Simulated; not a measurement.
# Run report: TiAl, single-point calculation

TiAl (2 atoms in the cell), computed with DFT PBE, scalar-relativistic, plane waves, PAW, PAW set soft_1, no spin polarisation.

The structure derives from an entry of the Crystallography Open Database. Figures and captions count atoms from 1; the log counts them from 0 in places.

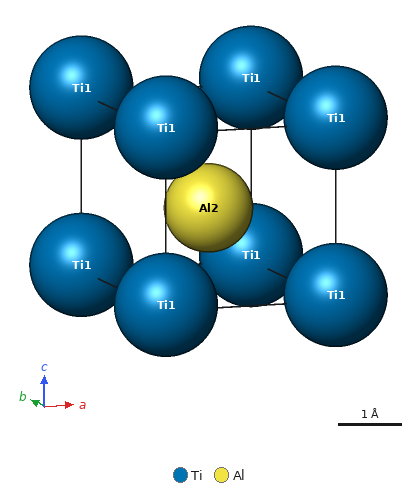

Figure 1. The input geometry (spheres-only view of the cell of the calculation, set on other vectors, seen slightly off an axis; atoms are numbered from 1 in the order of the input).

### Summary

| quantity | value |
| --- | --- |
| outcome | converged |
| space group (tolerance 0.01 Å) | Pmm2 (25) |
| electrons treated | 15 |
| free energy | −3037.8427 eV |
| Fermi energy | 10.562 eV |
| gap on the k-point mesh | none (metallic) |
| pressure | −1.20 GPa |
| largest force (length of the vector) | 1.058 eV/Å |
| hardware | 1 thread of Intel Xeon (Granite Rapids), 32 GiB of memory available, shared host |
| wall time | 16 s |
| peak memory | 0.69 GiB |

### The input
```yaml
crystal:
  lattice:
    - [2.8593149991, 0.0, 0.0]
    - [0.0, 2.8593149991, 0.0]
    - [0.0, 0.0, 4.0766621385]
  atoms:
    - { symbol: Ti, position: [0.0335595262, 0.0, 0.0] }
    - { symbol: Al, position: [0.4404632228, 0.5, 0.5] }
basis:
  ecutwfc: 520.0
kpoints:
  mp_grid: { grid: [16, 16, 12] }
hamiltonian:
  xc: pbe
  pseudopotentials: { kind: paw, paw: { folder: soft_1 } }
scf:
  occupations: { method: gaussian, width: 0.15 }
output:
  forces: true
  stress: true
  eigenvalues: true
  write_density: true
  write_potential: true
  elf: true
  volumetric_format: npy
```

Run as:
```bash
dft run input.yaml --threads 1 --pin off --max-ram 2048MiB --backend cpu --events-out ev --progress --plain --runs-dir out
```

### Log
```
Engine: dft, x86_64-unknown-linux-gnu
Pseudopotentials: kind: paw
Pseudopotential: Ti, paw, valence charge 12, recommended cutoff 420 eV (normal), [file]
Pseudopotential: Al, paw, valence charge 3, recommended cutoff 420 eV (normal), [file]
Functional definition: PBE
  parameter kappa = 0.804
  parameter beta = 0.06672455060314922
  exchange = pbe_x(kappa = kappa, mu = beta*pi^2/3)
  correlation = pbe_c(beta = beta)
Crystal: 2 atoms, lattice volume = 33.329 Å³
Basis set: ecut = 520 eV, 911 PW (Γ), exchange–correlation on 48×48×64 points (8 copies of the dense FFT grid, shifted against one another)
Bands: 12, of which v1, the nominal top of the filled ones, is band 8 counted from 1 (7 counted from 0)
Symmetry: 4 space group operations
Space group: Pmm2 (ITA 25), of the structure as read, at distance tolerance 3.2e-5 Å
k-points: 567 of 3072 (time reversal used)
Non-local potential: Ti, projectors of the file, l = 0: 3, l = 1: 2, l = 2: 3, l = 3: 1
Non-local potential: Al, projectors of the file, l = 0: 2, l = 1: 2, l = 2: 1
PAW form: soft (Blöchl's): semilocal exchange-correlation on the pseudo side does not see the compensation charge
PAW one-centre angular grid: Ti, 590 points (default); XC on 64 Gauss nodes
PAW one-centre angular grid: Al, 110 points (default); XC on 64 Gauss nodes
Initial density: superposition of atomic densities (chi_scale 0.1, normalization cell, long waves kept (reshape's long-wave potential 0.00 eV rms))
Initial wavefunctions: pseudopotential atomic-orbital guess
Functional: x = pbe(κ = 0.804, μ = 0.2195149727645171), c = pbe(β = 0.06672455060314922)
SCF iter   1: F=—  HF=-3038.046218 eV  |F-HF|=—  |Δ(HF+E_count)|=         —  Δρ=4.17e-2  dr2=5.61e-1  ethr=3.10e-3  ⟨swp⟩=4.8  Hψ=33902  notcnv=0
preconditioner: auto → none  [metal: Δε(μ)=0.006 eV  Ē_g=5.336 eV  σ=0.150 eV  W_gap=0.02  n_scr=6 (ndim 8)  ℏωp=17.0 eV  f_vac=0.000  D(μ)=1.73/eV (n_scr^D=14)  sad-step TF]
SCF iter   2: F=—  HF=-3037.920090 eV  |F-HF|=—  |Δ(HF+E_count)|=   1.26e-1  Δρ=2.27e-2  dr2=1.98e-1  ethr=3.10e-3  ⟨swp⟩=2.0  Hψ=13654  notcnv=0  defer=56
SCF iter   3: F=—  HF=-3037.843962 eV  |F-HF|=—  |Δ(HF+E_count)|=   7.61e-2  Δρ=2.92e-3  dr2=4.69e-3  ethr=1.32e-3  ⟨swp⟩=2.0  Hψ=11228  notcnv=0  defer=58
SCF iter   4: F=—  HF=-3037.842818 eV  |F-HF|=—  |Δ(HF+E_count)|=   1.14e-3  Δρ=8.33e-4  dr2=3.02e-4  ethr=3.13e-5  ⟨swp⟩=2.1  Hψ=11378  notcnv=0  defer=37
SCF iter   5: F=—  HF=-3037.842745 eV  |F-HF|=—  |Δ(HF+E_count)|=   7.27e-5  Δρ=1.76e-4  dr2=1.18e-5  ethr=2.01e-6  ⟨swp⟩=2.5  Hψ=9114  notcnv=0  defer=37
SCF iter   6: F=—  HF=-3037.842742 eV  |F-HF|=—  |Δ(HF+E_count)|=   2.84e-6  Δρ=3.28e-5  dr2=2.94e-7  ethr=7.86e-8  ⟨swp⟩=2.1  Hψ=8932  notcnv=0  defer=36
SCF iter   7: F=-3037.842742 eV  HF=-3037.842742 eV  |F-HF|=5.68e-9  |Δ(HF+E_count)|=   1.76e-8  Δρ=6.58e-6  dr2=1.02e-8  ethr=6.67e-10  ⟨swp⟩=7.8  Hψ=40307  notcnv=0
SCF 1 converged in 7 iterations: F = -3037.842742 eV  dr2 = 1.02e-8
  greatest PAW one-centre occupation: 0.999 electrons in one spin orbital (limit 2), on the Ti atom at site 0 (counted from 0), in its partial waves of l = 0
SCF converged after 7 iterations
Free energy (F): -3037.842742 eV
Harris-Foulkes:  -3037.842742 eV  (|F-HF|=5.68e-9)
Internal energy: -3037.821158 eV  (E = F + TS)
E sigma→0 (E₀):  -3037.831950 eV
Entropy (-TS):   -0.021584 eV (-10.792 meV/atom)
Fermi energy:    10.562148 eV
--- Per-component energies (eV) ---
  E_band       = -170.891328
  E_kinetic    = 303.670948
  E_local      = -1148.640393  (includes V_loc(G=0)·N_el)
  E_nonlocal   = 71.408370
  E_hartree    = 477.448961
  E_xc         = -153.943038
  E_vxc        = -174.748410  (∫ρ·V_xc dr)
  E_paw        = -1511.885681  (= ΣΔE_a)
  E_vpaw       = -177.479710  (= ΣTr[D̂ρ^β])
  E_aug_tail   = -0.000027  (compensation charges beyond the density's cutoff)
  E_ewald      = -1075.880299
  E_smearing   = -0.021584  (= −TS)
  E_closure    = 0.000000  (closes the sum)
  Σ components = -3037.842742   (vs F -3037.842742, Δ=0.00e0)
--- Forces (eV/Å), atoms counted from 1 ---
  atom   1  Ti    -1.05759709     0.00000000     0.00000000
  atom   2  Al     1.05757050     0.00000000    -0.00000000
  max |Σ_I F_I| component: 2.66e-5 eV/Å
--- Stress (GPa, compression-positive) ---
       -2.839386       0.000000       0.000000
        0.000000      -1.881725       0.000000
        0.000000       0.000000       1.128962
  P = ⅓ Tr σ = -1.1974 GPa (-11.974 kbar)
--- Band table (eV; the first three rows and the last of 567) ---
  k-point 0: bands = ["-46.0676", "-22.4653", "-22.0628", "-22.0623", "1.6828", "8.7851", "9.7559", "10.2836", "12.6155", "12.7077", "13.7399", "16.5736"]
  k-point 1: bands = ["-46.0676", "-22.4663", "-22.0628", "-22.0623", "1.7461", "8.4902", "9.7664", "10.4262", "12.5881", "12.6742", "13.7408", "16.8122"]
  k-point 2: bands = ["-46.0675", "-22.4693", "-22.0627", "-22.0622", "1.9322", "7.8327", "9.7954", "10.6772", "12.5155", "12.5898", "13.7430", "17.4543"]
  k-point 566: bands = ["-45.9685", "-22.4272", "-22.4244", "-22.3778", "8.1913", "8.3203", "8.4104", "12.0215", "12.5640", "13.0774", "14.4622", "14.5891"]
```

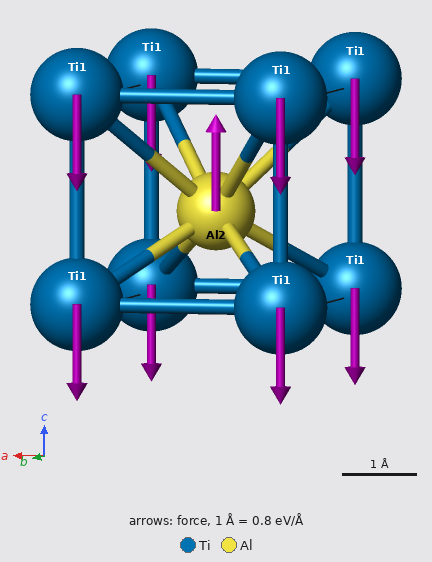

Figure 2. Forces on the atoms as pink arrows (ball-and-stick view of the cell of the calculation, set on other vectors, seen at an oblique angle; atoms are numbered from 1 in the order of the input). The largest act on Ti1 (1.06 eV/Å); Al2 (1.06 eV/Å). The geometry is not a stationary point of this energy.

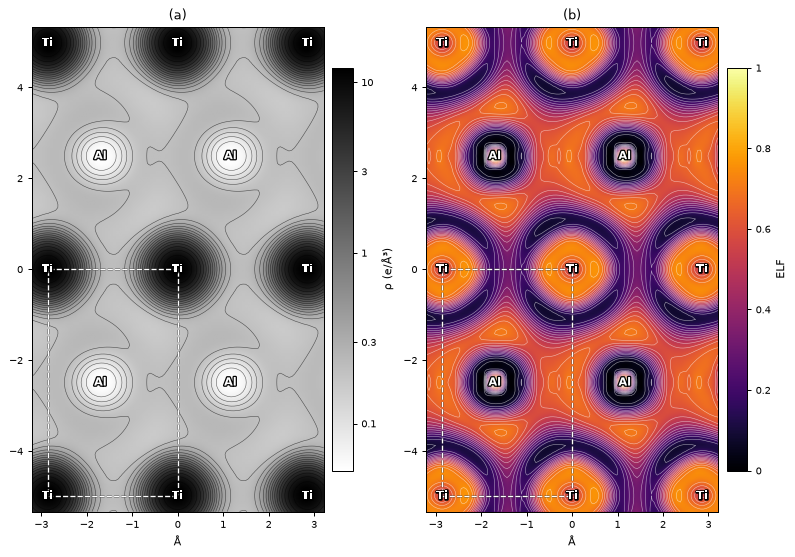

Figure 3. (a) valence charge density (pseudo); (b) electron localisation function on the (110) plane of the conventional cell. Atoms in the plane: Ti and Al. Ti–Al (2.75 Å): ρ is about 0.22 e/Å³ halfway; the ELF is about 0.35 at the midpoint, which marks nearly free electrons, as in a simple metal. Al–Al (2.86 Å): the density is about 0.21 e/Å³ at the midpoint; the ELF peaks at about 0.70 between the atoms. Ti–Ti (2.86 Å): ρ at the midpoint is about 0.22 e/Å³; the ELF is about 0.30 at the midpoint (no localised pair between them). Ti–Al (3.01 Å): ρ at the midpoint is about 0.17 e/Å³; the ELF is about 0.40 at the midpoint (nearly free electrons, as in a simple metal). Away from the nuclei the density in this plane falls to 0.17 e/Å³ at its lowest. The strong features right at Ti lie inside the PAW spheres (semicore, d or f shells) and say nothing about bonding. Core electrons are frozen (PAW), so the fields are smoothed inside the atomic spheres.

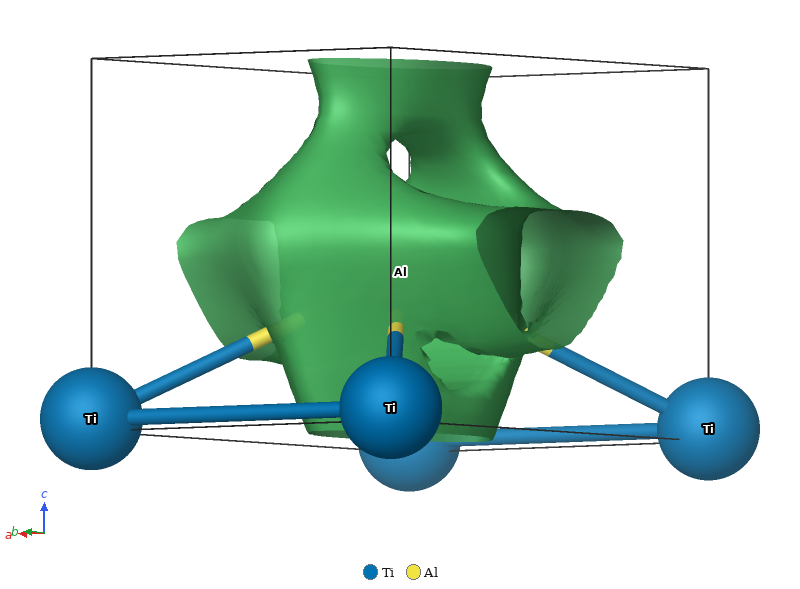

Figure 4. Isosurface of the ELF at 0.6 (green), seen at an oblique angle. Only the valence region is drawn (cores and ρ < 0.01 e/Å³ removed). Sticks mark near contacts. The outline is the cell set on symmetry axes. Values along the shortest contacts: Ti–Al (2.75 Å): the ELF is about 0.35 at the midpoint (nearly free electrons, as in a simple metal). Al–Al (2.86 Å): the ELF peaks at about 0.70 between the atoms.
